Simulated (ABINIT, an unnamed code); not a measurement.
# Excitons of MgS (Niningerite): kernels and approximations, part 3 of 3

Aim: the absorption spectrum of MgS (Niningerite) with electron-hole interaction, and what each part of the kernel does.

ABINIT 10.8.3.22 (patched build) and the unnamed code; LDA and many-body steps on it, plane waves. Known limits of the many-body steps: not at the basis limit; coarse k mesh; bindings not settled in the k mesh.

So far. Step 13 (Empty states on the mesh, 8×8×8 mesh, 22 bands): On this mesh the gap is 2.607 eV.

## Step 14: Denser, shifted k mesh (8×8×8)

This step: Bethe-Salpeter equation on LDA with a scissors shift, plane waves, norm-conserving pseudopotentials.

run.abi

```
acell 3*1.0 Angstrom
rprim 
  0.000000000000 2.601650000000 2.601650000000
  2.601650000000 0.000000000000 2.601650000000
  2.601650000000 2.601650000000 0.000000000000
ntypat 2
znucl 12 16
natom 2
typat 1 2
xred 
  0.000000000000 0.000000000000 0.000000000000
  0.500000000000 0.500000000000 0.500000000000
pp_dirpath "pseudos"
pseudos "Mg.upf, S.upf"
ecut 38
ngkpt 8 8 8
nshiftk 1
shiftk 0.11 0.21 0.31
kptopt 3
chksymbreak 0
istwfk *1
occopt 1
irdwfk 1
optdriver 99
bs_calctype 1
mbpt_sciss 1.733 eV
bs_loband 6
nband 11
bs_exchange_term 1
bs_coulomb_term 21
bs_coupling 0
bs_algorithm 2
bs_freq_mesh 0 11 0.1 eV
zcut 0.15 eV
ecuteps 3
ecutwfn 19
inclvkb 2
mdf_epsinf 5.59
irdden 1
bs_haydock_niter 300
bs_haydock_tol -0.02 0
indata_prefix "in"
outdata_prefix "out"
tmpdata_prefix "tmp"
```

On the command line:

```console
$ abinit run.abi > log
```

Numbers of over 12 decimals in the logs are rounded to 6 here.

Log:

```text
.Version 10.8.3.22 of ABINIT. v10.8.2 released Aug 2026.

 Symmetries : space group Fm -3 m (#225); Bravais cF (face-center cubic)
[... echo of the input left out ...]
== DATASET  1 ==================================================================
-   mpi_nproc: 1, omp_nthreads: -1 (-1 if OMP is not activated)

--- !DatasetInfo
iteration_state: {dtset: 1, }
dimensions: {natom: 2, nkpt: 512, mband: 11, nsppol: 1, nspinor: 1, nspden: 1, mpw: 954, }
cutoff_energies: {ecut:  19.0, pawecutdg:  -1.0, }
[...]
0.1000   5.7494   0.0039   4.7151   0.0018   5.1105   0.0025
   0.2000   5.7533   0.0078   4.7169   0.0036   5.1130   0.0050
[...]
0.8000   5.8329   0.0325   4.7529   0.0146   5.1639   0.0207
   0.9000   5.8560   0.0370   4.7632   0.0165   5.1786   0.0235

== END DATASET(S) ==============================================================
================================================================================

 -outvars: echo values of variables after computation  --------
           etotal      0.0000000000E+00
            nband          11
             nkpt         512
          spgroup         225
 [... the other variables as echoed above ...]

 Calculation completed.
```

Hardware: 1 MPI rank of Arm Neoverse V1, shared host.

This step gave:

```
direct gap of the transition levels : 5.301 eV
transitions in the window           : 4608
Coulomb term of one mesh cell       : 0.2791 eV
```

The ε₂ has structure finer than the step of the table below, so its rows give means over 0.5 eV, whole bins alone (the curve runs from 0 to 10.9 eV). Peaks (eV: height): BSE 6.40: 18.0, 8.80: 7.26; no electron-hole interaction 7.60: 16.0, 9.10: 11.3; Kohn-Sham, no shift 5.80: 15.9, 7.40: 11.3.

Mean over the three Cartesian directions of q; broadening 0.15 eV; transition window only. Limits: finite bands, cutoff and mesh; exciton not shown settled in the k mesh. The ε₂ by photon energy; means over each step:

```tsv
photon energy (eV)	BSE	no electron-hole interaction	Kohn-Sham, no shift
0.5	0.0127	0.00900	0.0199
1.0	0.0264	0.0185	0.0419
1.5	0.0420	0.0290	0.0685
2.0	0.0613	0.0414	0.104
2.5	0.0866	0.0566	0.160
3.0	0.123	0.0764	0.272
3.5	0.179	0.104	0.710
4.0	0.281	0.146	1.35
4.5	0.550	0.220	3.95
5.0	1.75	0.459	8.36
5.5	4.61	0.940	12.8
6.0	12.3	2.49	14.3
6.5	15.3	6.21	9.40
7.0	12.0	10.4	9.34
7.5	7.22	15.1	10.5
8.0	5.43	11.4	7.72
8.5	6.11	8.72	4.85
9.0	6.69	10.5	2.87
9.5	5.64	9.19	2.31
10.0	4.26	6.07	1.66
10.5	3.01	3.66	1.26
```

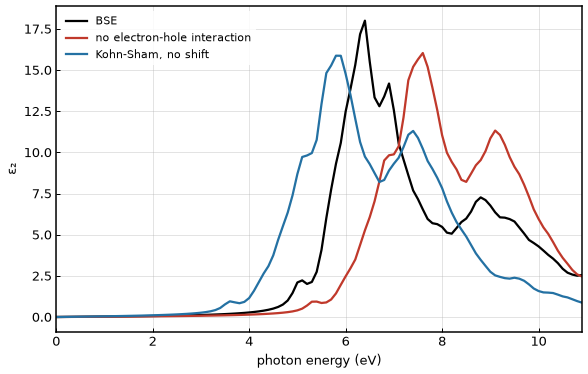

ε₂, plotted against photon energy.

## Step 15: Window without empty bands

run.abi, as its differences from that of step 14:

```diff
@@ -15,6 +15,6 @@
 ecut 38
-ngkpt 8 8 8
+ngkpt 4 4 4
 nshiftk 1
-shiftk 0.11 0.21 0.31
-kptopt 3
+shiftk 0 0 0
+kptopt 1
 chksymbreak 0
@@ -27,16 +27,13 @@
 bs_loband 6
-nband 11
+nband 8
 bs_exchange_term 1
-bs_coulomb_term 21
+bs_coulomb_term 11
 bs_coupling 0
-bs_algorithm 2
-bs_freq_mesh 0 11 0.1 eV
+bs_algorithm 1
+bs_freq_mesh 0 8 0.05 eV
 zcut 0.15 eV
-ecuteps 3
+ecuteps 4
 ecutwfn 19
 inclvkb 2
-mdf_epsinf 5.59
-irdden 1
-bs_haydock_niter 300
-bs_haydock_tol -0.02 0
+irdscr 1
 indata_prefix "in"
```

On the command line:

```console
$ abinit run.abi > log
```

Log:

```text
.Version 10.8.3.22 of ABINIT. v10.8.2 released Aug 2026.

 Symmetries : space group Fm -3 m (#225); Bravais cF (face-center cubic)
================================================================================
 Values of the parameters that define the memory need of the present run
     intxc =       0    ionmov =       0      iscf =       7    lmnmax =       6
     lnmax =       6     mgfft =      30  mpssoang =       3    mqgrid =    3001
     natom =       2  nloc_mem =       1    nspden =       1   nspinor =       1
    nsppol =       1      nsym =      48    n1xccc =    2501    ntypat =       2
    occopt =       1   xclevel =       1
-    mband =           8        mffmem =           1         mkmem =           8
       mpw =         960          nfft =       27000          nkpt =           8
================================================================================
  Rough estimation (10% accuracy) of disk space for files :
================================================================================

--------------------------------------------------------------------------------
------------- Echo of variables that govern the present computation ------------
--------------------------------------------------------------------------------
 -outvars: echo values of preprocessed input variables --------
            acell      1.8897261259E+00  1.8897261259E+00  1.8897261259E+00 Bohr

     bs_algorithm           1
     bs_freq_mesh      0.00000000E+00  2.93994577E-01  1.83746611E-03 Hartree
        bs_loband           6
      chksymbreak           0
             ecut      1.90000000E+01 Hartree
          ecuteps      4.00000000E+00 Hartree
          ecutwfn      1.90000000E+01 Hartree
-          fftalg         112
           irdscr           1
[...]
--- Pseudopotential description ------------------------------------------------
- Mg Generated using ONCVPSP code by D. R. Hamann
- 12.00000  10.00000  180309                  znucl, zion, pspdat
12 -1012 1 -1 1510                            pspcod,pspxc,lmax,lloc,mmax
     nproj     2     2     0
  pspatm : epsatm=    9.23542517
         --- l  ekb(1:nproj) -->
[...]
pspatm: atomic psp has been read  and splines computed

- S Generated using ONCVPSP code by D. R. Hamann
- 16.00000   6.00000  180309                  znucl, zion, pspdat
12 -1012 2 -1 1132                            pspcod,pspxc,lmax,lloc,mmax
     nproj     2     2     2
  pspatm : epsatm=    8.64647033
         --- l  ekb(1:nproj) -->
[...]
1    3.264508    0.889325
             2   -2.858321   -0.603195
 pspatm: atomic psp has been read  and splines computed

   2.86110328E+02                                ecore*ucvol(ha*bohr**3)
--------------------------------------------------------------------------------

 ==== K-mesh for the wavefunctions ====
 Number of points in the irreducible wedge :     8
 Reduced coordinates and weights :

     1)     0.00000000E+00  0.00000000E+00  0.00000000E+00       0.01563
     2)     2.50000000E-01  0.00000000E+00  0.00000000E+00       0.12500
     3)     5.00000000E-01  0.00000000E+00  0.00000000E+00       0.06250
[...]
Together with 48 symmetry operations and time-reversal symmetry
 yields    64 points in the full Brillouin Zone.

 ==== Q-mesh for the screening function ====
 Number of points in the irreducible wedge :     8
 Reduced coordinates and weights :

[...]
7)     5.00000000E-01  5.00000000E-01  0.00000000E+00       0.04688
     8)    -2.50000000E-01  5.00000000E-01  2.50000000E-01       0.09375

 Together with 48 symmetry operations and time-reversal symmetry
 yields    64 points in the full Brillouin Zone.

--- !ERROR
message: |
    BSp%nbnds cannot be smaller than homo
    while BSp%nbnds = 8 and Dtset%nelect =    16.00

--- from the log ---
BSp%nbnds cannot be smaller than homo
    while BSp%nbnds = 8 and Dtset%nelect =    16.00
```

Hardware: 1 MPI rank.

The run stopped with an error.

The program's words: BSp%nbnds cannot be smaller than homo while BSp%nbnds = 8 and Dtset%nelect =    16.00

The fault put into this input: window without empty bands.

## Step 16: The runs together

```tsv
run	mesh	transitions	broadening (eV)	direct gap (eV)	lowest state (eV)	binding (eV)	mesh cell's term (eV)	tallest peak (eV)	height
excitons	4×4×4	576	0.15	5.209	4.739	0.471	0.479	6.10	33.9
triplet (no exchange term)	4×4×4	384	0.15	5.209	4.709	0.500	0.479	-	-
beyond Tamm-Dancoff	4×4×4	384	0.15	5.209	4.740	0.469	0.479	6.10	32.5
RPA with local fields (no direct term)	4×4×4	576	0.15	5.209	-	-	-	7.20	23.2
model screening	4×4×4	576	0.15	5.209	-	-	0.558	6.10	31.7
denser, shifted k mesh (6×6×6)	6×6×6	1944	0.15	5.370	-	-	0.372	6.30	20.8
denser, shifted k mesh (8×8×8)	8×8×8	4608	0.15	5.301	-	-	0.279	6.40	18.0
```

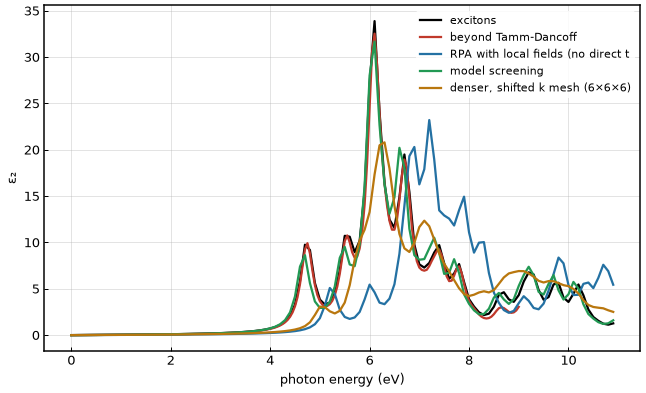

The spectra of the runs.

## Step 17: Outcome

```
excitons                               : lowest state 4.739 eV (not settled in the k mesh)
triplet (no exchange term)             : lowest state 4.709 eV (not settled in the k mesh)
beyond Tamm-Dancoff                    : lowest state 4.740 eV (not settled in the k mesh)
RPA with local fields (no direct term) : tallest peak 7.2 eV
model screening                        : tallest peak 6.1 eV
denser, shifted k mesh (6×6×6)         : tallest peak 6.3 eV
denser, shifted k mesh (8×8×8)         : tallest peak 6.4 eV
```

**Reading.** On the 4×4×4 mesh the lowest exciton lies at 4.739 eV, 0.471 eV below the direct gap; one cell of the mesh carries a screened Coulomb term of 0.48 eV, so this binding is not shown settled. Triplet (no exchange term), against «excitons (4×4×4)»: the lowest state moves by −0.030 eV (keys changed: nband, bs_exchange_term and bs_freq_mesh). Triplets are dark. Beyond Tamm-Dancoff, against «excitons (4×4×4)»: the lowest state stays within 0.01 eV (keys changed: nband, bs_coupling and bs_freq_mesh). RPA with local fields (no direct term), against «excitons (4×4×4)»: the tallest peak goes from 6.10 eV to 7.20 eV (keys changed: bs_coulomb_term, bs_algorithm, bs_haydock_niter and bs_haydock_tol). Model screening, against «excitons (4×4×4)»: the tallest peak stays (keys changed: bs_coulomb_term, bs_algorithm, irdscr, mdf_epsinf, irdden, bs_haydock_niter and bs_haydock_tol). Denser, shifted k mesh (6×6×6), against «model screening (4×4×4)»: the tallest peak goes from 6.10 eV to 6.30 eV (keys changed: ngkpt, shiftk, kptopt and ecuteps). Denser, shifted k mesh (8×8×8), against «denser, shifted k mesh (6×6×6)»: the tallest peak goes from 6.30 eV to 6.40 eV (keys changed: ngkpt). For «beyond Tamm-Dancoff» the program prints the energy to 0.01 eV alone, so further digits and smaller shifts mean nothing. A rigid shift treats all transitions alike. In the G0W0 table the openings from the upper filled bands to the empty bands at the same k run from +1.60 to +1.82 eV (median +1.75), where the shift is +1.73 eV, so peaks stand off by such differences. Lines within a few meV of each other can be one level split by numerical noise, or distinct levels. Screening is static and electronic alone, and only transitions inside the band window count. The 4×4×4 mesh is coarse for this cell, which bears on the long-range parts of exchange and screening.

[Paths, hosts, dates, memory and timing lines, banners, echoed tables and standing remarks are left out of the program output.]

[Logs are printed without paths, hosts, clocks, repeated set-up lines and the standing remarks that a program may print on its own settings, such as how far it seeks lower states.]

[Runs of the session that timed out or met a known fault of the program may be left out.]

[Hosts, paths, dates, database ids (printed as entryN), source tags and the programs' standing remarks are cut or masked in the printed files.]

[G0W0 gaps are taken among the corrected bands and points alone; a level outside them can change the order at an edge.]

[Where the unnamed code stands beside ABINIT at settings called matched, ABINIT's density can come from a denser mesh and the files from another edition; pairs whose starting gaps differed by over 0.03 eV were left out, so agreement reads better than it is.]
